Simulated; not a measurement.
# BH4+ (singlet): correlated methods under varied settings at distance B1–H3 = 1.474 Å

What do other methods and options give for BH4+ (singlet) at this geometry, and how long do they take?

Method: the settings change from run to run; program: unnamed code, Gaussian basis.

21 further runs of the same task are left out: 1 for a mislabelled method, 15 that didn't finish, 5 set aside as unsound or not needed.

## Step 1: The system

The geometry derives from a PBE0/def2-TZVP stationary point (not a proven minimum). One bond is set to the value named and the two fragments are kept rigid.

5 atoms, charge 1, spin multiplicity 1.

Atoms are counted from 1 here; the program's logs count them from 0.

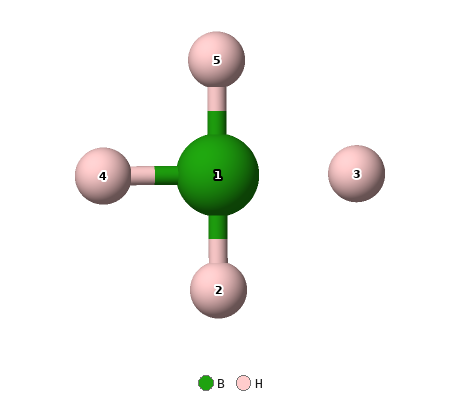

The geometry (boron green, hydrogen pink); atoms are numbered from 1 in the order of the file.

## Step 2: BCCD on UHF/6-31G*

The input, in.yaml:

```yaml
crystal:
  periodic: [false, false, false]
  atoms:
    - {symbol: B, position_ang: [0.000316, 0.012583, -0.012749]}
    - {symbol: H, position_ang: [-0.015267, 0.874010, 0.837083]}
    - {symbol: H, position_ang: [-0.025656, -1.022684, 1.036166]}
    - {symbol: H, position_ang: [0.021639, 0.862550, -0.873921]}
    - {symbol: H, position_ang: [0.015899, -0.848843, -0.862582]}
basis:
  gaussian: {orbitals: "6-31G*"}
total_charge: 1
magnetization: {spin_polarized: true, initial_magnetization: 0}
correlation: {method: bccd, electrons: all}
scf: {lower_state_search: full}
output: {forces: true}
```

On the command line:

```console
dft run in.yaml --threads 1 --pin off --events-out ev --progress --plain --max-ram 2393MiB
```

The log of the run:

```text
Functional definition: HF
  name "HF"
  cite "Fock, Z. Phys. 61, 126 (1930) doi:10.1007/BF01340294"
  parent pbe
  exchange = exact_x
  correlation = 0
267 factors; integrals over basis functions are off by at most 1.1e-3 eV
mean field evaluation 1: about -721.4774 eV, gradient 7.2e0 eV
mean field evaluation 2: about -721.4765 eV, gradient 7.2e0 eV
mean field evaluation 4: about -721.8531 eV, gradient 3.1e-1 eV
mean field evaluation 8: about -721.8540 eV, gradient 2.5e-5 eV
mean field evaluation 16: about -720.2480 eV, gradient 8.0e0 eV
mean field -721.85404066 eV, -26.5276467039 hartree, gradient 6.5e-7 eV, S^2 0.000000; 2 other end points of the search recorded, 0 dependent functions left out
reference -721.85404066 eV, -26.5276467039 hartree; 4, 4 occupied and 19, 19 virtual orbitals, 267 factors
second order -2.65904215 eV of doubles, -0.00000000 eV of singles
cycle   1  -3.14668994 eV  change   -4.9e-1 eV  update   5.7e-2
cycle   2  -3.35309974 eV  change   -2.1e-1 eV  update   2.3e-2
cycle   3  -3.36423900 eV  change   -1.1e-2 eV  update   5.7e-3
cycle   4  -3.36510265 eV  change   -8.6e-4 eV  update   1.6e-3
cycle   5  -3.36497706 eV  change    1.3e-4 eV  update   5.6e-4
cycle   6  -3.36490051 eV  change    7.7e-5 eV  update   1.6e-4
cycle   7  -3.36493991 eV  change   -3.9e-5 eV  update   5.8e-5
cycle   8  -3.36493973 eV  change    1.8e-7 eV  update   1.4e-5
cycle   9  -3.36493541 eV  change    4.3e-6 eV  update   3.1e-6
cycle  10  -3.36493580 eV  change   -3.9e-7 eV  update   8.9e-7
cycle  11  -3.36493594 eV  change   -1.4e-7 eV  update   2.5e-7
the calculation of the forces begins
Total energy: -725.21897660 eV, -26.6513058189 hartree
Atom 0 at     0.000316     0.012583    -0.012749 Å, force    -0.051895    -2.068612     2.095882 eV/Å
Atom 1 at    -0.015267     0.874010     0.837083 Å, force    -0.003528    -0.085170     0.150719 eV/Å
Atom 2 at    -0.025656    -1.022684     1.036166 Å, force     0.052014     2.073339    -2.100672 eV/Å
Atom 3 at     0.021639     0.862550    -0.873921 Å, force     0.005771     0.230047    -0.233080 eV/Å
Atom 4 at     0.015899    -0.848843    -0.862582 Å, force    -0.002362    -0.149605     0.087151 eV/Å
Dipole moment:    -0.001315    -0.052412     0.053103 e Å
```

Run time: 0.81 s. Hardware: 1 thread of Intel Xeon Platinum 8375C at 2.90GHz, shared host.

From the report: ⟨S²⟩ of the determinant 0.000 (pure singlet: 0.00); correlation -3.3649 eV; largest double amplitude 0.15.

## Step 3: CASCI(2,3)/6-31G

Edit in.yaml of step 2 so:

```diff
@@ -9,7 +9,4 @@
 basis:
-  gaussian: {orbitals: "6-31G*"}
+  gaussian: {orbitals: 6-31G}
 total_charge: 1
-magnetization: {spin_polarized: true, initial_magnetization: 0}
-correlation: {method: bccd, electrons: all}
-scf: {lower_state_search: full}
-output: {forces: true}
+correlation: {active_space: {window: {electrons: 2, orbitals: 3}, fixed_orbitals: true, states: [{multiplicity: 1, weights: [1, 0.5, 0.5, 1]}, {multiplicity: 3, weights: [1]}]}}
```

The command is unchanged.

The log of the run:

```text
Functional definition: HF
  name "HF"
  cite "Fock, Z. Phys. 61, 126 (1930) doi:10.1007/BF01340294"
  parent pbe
  exchange = exact_x
  correlation = 0
387 factors; integrals over basis functions are off by at most 1.2e-7 eV
mean field evaluation 1: about -721.2978 eV, gradient 9.4e0 eV
mean field evaluation 2: about -721.2940 eV, gradient 9.4e0 eV
mean field evaluation 4: about -721.6359 eV, gradient 3.7e-1 eV
mean field evaluation 8: about -721.6366 eV, gradient 1.0e-6 eV
mean field -721.63655339 eV, -26.5196541942 hartree, gradient 3.3e-6 eV, S^2 0.000000; 0 other end points of the search recorded, 0 dependent functions left out
reference -721.63655339 eV, -26.5196541942 hartree; 4, 4 occupied and 13, 13 virtual orbitals, 387 factors
state -722.00948972 eV, -26.5333593518 hartree
state -714.26133639 eV, -26.2486199687 hartree
state -711.59362720 eV, -26.1505834643 hartree
state -706.25058255 eV, -25.9542301948 hartree
state -716.62330603 eV, -26.3354207518 hartree
Total energy: -714.45271502 eV, -26.2556530037 hartree
```

It took 0.12 s on 1 thread of Intel Xeon Platinum 8375C at 2.90GHz, shared host.

From the report: 5 determinants; active occupations (of the averaged states) 0.99, 0.63, 0.38.

## Step 4: CCSD on RHF/cc-pVDZ

Edit in.yaml of step 3 so:

```diff
@@ -9,4 +9,5 @@
 basis:
-  gaussian: {orbitals: 6-31G}
+  gaussian: {orbitals: cc-pVDZ, point_charges: [{charge: 1.00, position_ang: [2.804, 0.516, -0.061]}]}
 total_charge: 1
-correlation: {active_space: {window: {electrons: 2, orbitals: 3}, fixed_orbitals: true, states: [{multiplicity: 1, weights: [1, 0.5, 0.5, 1]}, {multiplicity: 3, weights: [1]}]}}
+magnetization: {spin_polarized: false}
+correlation: {method: ccsd, electrons: outside_noble_gas}
```

Launched as before.

The log of the run:

```text
Functional definition: HF
  name "HF"
  cite "Fock, Z. Phys. 61, 126 (1930) doi:10.1007/BF01340294"
  parent pbe
  exchange = exact_x
  correlation = 0
304 factors; integrals over basis functions are off by at most 1.0e-3 eV
mean field evaluation 1: about -716.9463 eV, gradient 1.1e1 eV
mean field evaluation 2: about -716.9459 eV, gradient 1.1e1 eV
mean field evaluation 4: about -717.3774 eV, gradient 4.4e-1 eV
mean field evaluation 8: about -717.3784 eV, gradient 2.8e-6 eV
mean field -717.37838936 eV, -26.3631695526 hartree, gradient 3.1e-6 eV, S^2 0.000000; 0 other end points of the search recorded, 0 dependent functions left out
1 core orbitals not correlated: weight in the atoms' cores, before any rotation towards them, 1.000 or more for the frozen orbitals, at most 0.000 for the correlated occupied ones
reference -717.37838936 eV, -26.3631695526 hartree; 3, 3 occupied and 30, 30 virtual orbitals, 304 factors
second order -2.95675132 eV of doubles, -0.00000000 eV of singles
cycle   1  -3.47827999 eV  change   -5.2e-1 eV  update   5.6e-2
cycle   2  -3.68960240 eV  change   -2.1e-1 eV  update   2.2e-2
cycle   3  -3.69823973 eV  change   -8.6e-3 eV  update   5.4e-3
cycle   4  -3.69916096 eV  change   -9.2e-4 eV  update   1.7e-3
cycle   5  -3.69906665 eV  change    9.4e-5 eV  update   5.4e-4
cycle   6  -3.69898895 eV  change    7.8e-5 eV  update   1.4e-4
cycle   7  -3.69905117 eV  change   -6.2e-5 eV  update   5.2e-5
cycle   8  -3.69904762 eV  change    3.6e-6 eV  update   1.7e-5
cycle   9  -3.69904009 eV  change    7.5e-6 eV  update   6.1e-6
cycle  10  -3.69904400 eV  change   -3.9e-6 eV  update   2.4e-6
Total energy: -721.07743336 eV, -26.4991069123 hartree
```

Run time: 0.24 s. Hardware: 1 thread of Intel Xeon Platinum 8375C at 2.90GHz, shared host.

From the report: correlation -3.6990 eV; T1 0.010; largest double amplitude 0.14.

## Step 5: CCSD(T) on RHF/aug-cc-pVDZ

Edit in.yaml of step 4 so:

```diff
@@ -9,5 +9,5 @@
 basis:
-  gaussian: {orbitals: cc-pVDZ, point_charges: [{charge: 1.00, position_ang: [2.804, 0.516, -0.061]}]}
+  gaussian: {orbitals: aug-cc-pVDZ, fitting: {mean_field: def2-universal-jkfit}}
 total_charge: 1
 magnetization: {spin_polarized: false}
-correlation: {method: ccsd, electrons: outside_noble_gas}
+correlation: {method: ccsd_t, electrons: outside_noble_gas}
```

Launched as before.

The log of the run:

```text
Functional definition: HF
  name "HF"
  cite "Fock, Z. Phys. 61, 126 (1930) doi:10.1007/BF01340294"
  parent pbe
  exchange = exact_x
  correlation = 0
147 factors; integrals over basis functions are off by at most 4.3e-1 eV
mean field evaluation 1: about -721.4840 eV, gradient 1.3e1 eV
mean field evaluation 2: about -722.0299 eV, gradient 2.3e0 eV
mean field evaluation 4: about -722.0563 eV, gradient 5.2e-2 eV
mean field evaluation 8: about -722.0300 eV, gradient 2.3e0 eV
mean field -722.05634266 eV, -26.5350811654 hartree, gradient 2.5e-6 eV, S^2 0.000000; 0 other end points of the search recorded, 0 dependent functions left out
1 core orbitals not correlated: weight in the atoms' cores, before any rotation towards them, 1.000 or more for the frozen orbitals, at most 0.000 for the correlated occupied ones
reference -722.05634266 eV, -26.5350811654 hartree; 3, 3 occupied and 55, 55 virtual orbitals, 147 factors
second order -3.05288791 eV of doubles, -0.00000000 eV of singles
cycle   1  -3.58043827 eV  change   -5.3e-1 eV  update   5.6e-2
cycle   2  -3.79229578 eV  change   -2.1e-1 eV  update   2.2e-2
cycle   3  -3.80081518 eV  change   -8.5e-3 eV  update   5.4e-3
cycle   4  -3.80180776 eV  change   -9.9e-4 eV  update   1.8e-3
cycle   5  -3.80168160 eV  change    1.3e-4 eV  update   5.4e-4
cycle   6  -3.80162209 eV  change    6.0e-5 eV  update   1.4e-4
cycle   7  -3.80168294 eV  change   -6.1e-5 eV  update   4.9e-5
cycle   8  -3.80167707 eV  change    5.9e-6 eV  update   1.3e-5
cycle   9  -3.80167197 eV  change    5.1e-6 eV  update   2.9e-6
perturbative correction -0.09283056 eV, -0.0034114601 hartree
Total energy: -725.95084519 eV, -26.6782014936 hartree
```

Wall time 0.36 s (1 thread of Intel Xeon Platinum 8375C at 2.90GHz, shared host).

From the report: correlation -3.8945 eV; T1 0.010; largest double amplitude 0.13.

## Step 6: NEVPT2(2,6)/STO-3G

Edit in.yaml of step 5 so:

```diff
@@ -9,5 +9,7 @@
 basis:
-  gaussian: {orbitals: aug-cc-pVDZ, fitting: {mean_field: def2-universal-jkfit}}
+  gaussian: {orbitals: STO-3G}
 total_charge: 1
-magnetization: {spin_polarized: false}
-correlation: {method: ccsd_t, electrons: outside_noble_gas}
+correlation: {method: sc_nevpt2, electrons: outside_noble_gas, active_space: {window: {electrons: 2, orbitals: 6}}}
+accuracy: high
+scf: {lower_state_search: light}
+output: {forces: true}
```

Launched as before.

The log of the run:

```text
Functional definition: HF
  name "HF"
  cite "Fock, Z. Phys. 61, 126 (1930) doi:10.1007/BF01340294"
  parent pbe
  exchange = exact_x
  correlation = 0
125 factors; integrals over basis functions are off by at most 3.9e-8 eV
mean field evaluation 1: about -713.0543 eV, gradient 9.6e0 eV
mean field evaluation 2: about -713.0428 eV, gradient 9.5e0 eV
mean field evaluation 4: about -713.4632 eV, gradient 1.6e-1 eV
mean field evaluation 8: about -713.4631 eV, gradient 1.1e-4 eV
mean field -713.46309416 eV, -26.2192851077 hartree, gradient 2.3e-8 eV, S^2 0.000000; 0 other end points of the search recorded, 0 dependent functions left out
reference -713.46309416 eV, -26.2192851077 hartree; 4, 4 occupied and 5, 5 virtual orbitals, 125 factors
state -714.25215856 eV, -26.2482826895 hartree
state -714.25215856 eV, -26.2482826895 hartree; corrected -715.05933940 eV, -26.2779460384 hartree
the calculation of the forces begins
Total energy: -715.05933940 eV, -26.2779460384 hartree
Atom 0 at     0.000316     0.012583    -0.012749 Å, force    -0.062525    -2.492323     2.525179 eV/Å
Atom 1 at    -0.015267     0.874010     0.837083 Å, force    -0.006239    -0.205520     0.258380 eV/Å
Atom 2 at    -0.025656    -1.022684     1.036166 Å, force     0.056662     2.258604    -2.288378 eV/Å
Atom 3 at     0.021639     0.862550    -0.873921 Å, force     0.017433     0.694918    -0.704079 eV/Å
Atom 4 at     0.015899    -0.848843    -0.862582 Å, force    -0.005331    -0.255678     0.208898 eV/Å
Dipole moment:    -0.002020    -0.080515     0.081576 e Å
```

Wall time 0.15 s (1 thread of Intel Xeon Platinum 8375C at 2.90GHz, shared host).

From the report: 18 determinants; active occupations 1.93, 0.06, 0.00, 0.00, 0.00, 0.00.

## Step 7: All runs side by side

```
                                      level         correlated  functions  energy (eV)    time
                         BCCD on UHF/6-31G*                all         23    -725.2190  0.81 s
  CASCI(2,3)/6-31G (mean of several states)                            17    -714.4527  0.12 s
CCSD on RHF/cc-pVDZ (beside a point charge)  outside noble gas         34    -721.0774  0.24 s
                 CCSD(T) on RHF/aug-cc-pVDZ  outside noble gas         59    -725.9508  0.36 s
                         NEVPT2(2,6)/STO-3G  outside noble gas          9    -715.0593  0.15 s
```

## Step 8: What came out

| quantity | value |
| --- | --- |
| runs | 5 |
| quickest | CASCI(2,3)/6-31G (mean of several states), 0.12 s |
| slowest | BCCD on UHF/6-31G*, 0.81 s |

Total energies in different bases, with other cores or another treatment of relativity can't be set against each other. BCCD on UHF/6-31G* took 7 times as long as CASCI(2,3)/6-31G (mean of several states); the jobs differ in more than the method.
